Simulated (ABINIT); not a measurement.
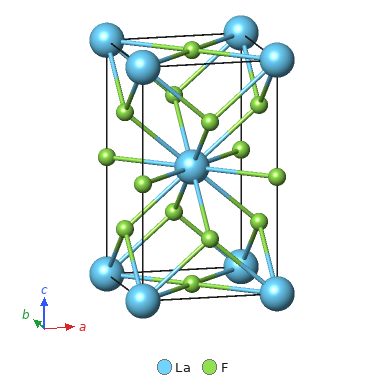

System: LaF₃, space group I4/mmm (No. 139). The picture shows the conventional cell.

Input file:
```
# Datasets: one volume each
ndtset 7
getwfk -1
scalecart1 3*0.9795861087
scalecart2 3*0.9864848297
scalecart3 3*0.9932883884
scalecart4 3*1.0000000000
scalecart5 3*1.0066227096
scalecart6 3*1.0131594038
scalecart7 3*1.0196128224

# Pseudopotentials
pp_dirpath "./"
pseudos "La.GGA_PBE-JTH.xml, F.GGA_PBE-JTH.xml"

# Structure
acell 3*1.0 Angstrom
rprim
    -1.9411060000     1.9411060000     3.3348100000
     1.9411060000    -1.9411060000     3.3348100000
     1.9411060000     1.9411060000    -3.3348100000
ntypat 2
znucl 57 9
natom 4
typat 1 2 2 2
xred
     0.0000000000     0.0000000000     0.0000000000
     0.2500000000     0.7500000000     0.5000000000
     0.5000000000     0.5000000000     0.0000000000
     0.7500000000     0.2500000000     0.5000000000

# Plane-wave basis
ecut 625.861884 eV
pawecutdg 45.0

# k points
kptopt 1
ngkpt 10 10 10
nshiftk 1
shiftk 0.0 0.0 0.0

# Exchange and correlation
ixc 11

# Bands and occupations
nband 23
occopt 3
tsmear 0.00183747

# SCF cycle
nstep 100
tolvrs 1.0e-9

# Output
iomode 3
prtwf 1
prtden 0
prteig 0
prtebands 0
enunit 1
```

Launched with:
```bash
abinit run.abi > log 2>&1
```

Computed with ABINIT 10.8.3: plane-wave DFT, no spin polarisation; energies at scaled volumes of the given cell, shape and fractions fixed, counted from the fit's minimum, third-order Birch-Murnaghan fit. Level: PBE.

```
         setting                      value
          k mesh                   10×10×10
     occupations                Fermi–Dirac
  smearing width                    0.05 eV
      potentials           JTH PAW PBE v2.0
     wave cutoff                   625.9 eV
program settings  ecut fine grid 1224.51 eV
```

Predict the energy and pressure against volume. The volume takes the values 11.81, 12.06, 12.31, 12.57, 12.82, 13.07, 13.32 Å³/atom.

A third-order Birch–Murnaghan fit gives V0 = 12.68 Å³/atom, B0 = 124 GPa and B′ = 4.7. The energy is 26.20 meV/atom at volume 11.81 Å³/atom and 11.34 meV/atom at 13.32 Å³/atom; the lowest computed point is at volume 12.57 Å³/atom (0.39 meV/atom), in a single well. The pressure falls from 10.06 GPa at volume 11.81 Å³/atom to −5.65 GPa at 13.32 Å³/atom, and changes sign near 12.66 Å³/atom.

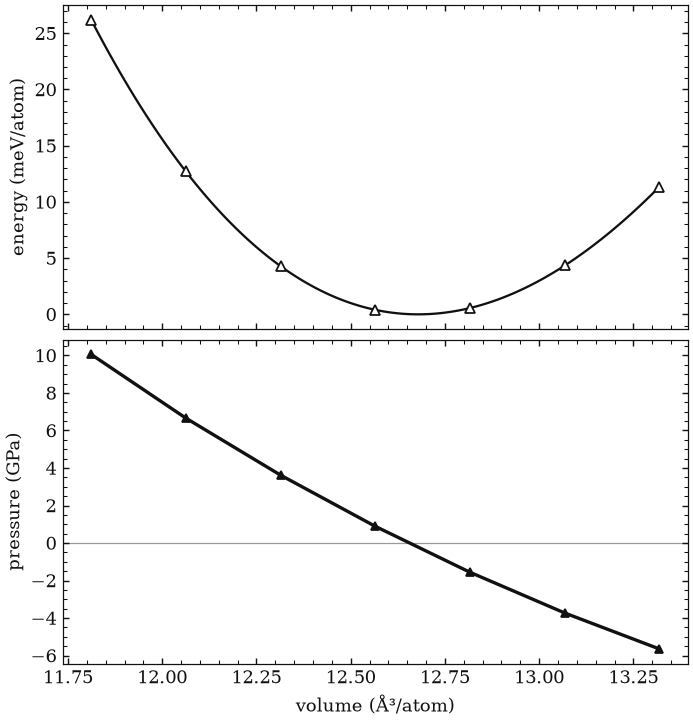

Keep in mind: pressures at fixed basis lie under the slope of the energies; shape and atomic fractions are frozen while scaling, which makes layered, chain and framework solids too stiff.

The PBE equation of state behind this (4 atoms in its input) needed 20 min on one thread of Arm Neoverse V1. The host was shared with other jobs, which can slow a run.
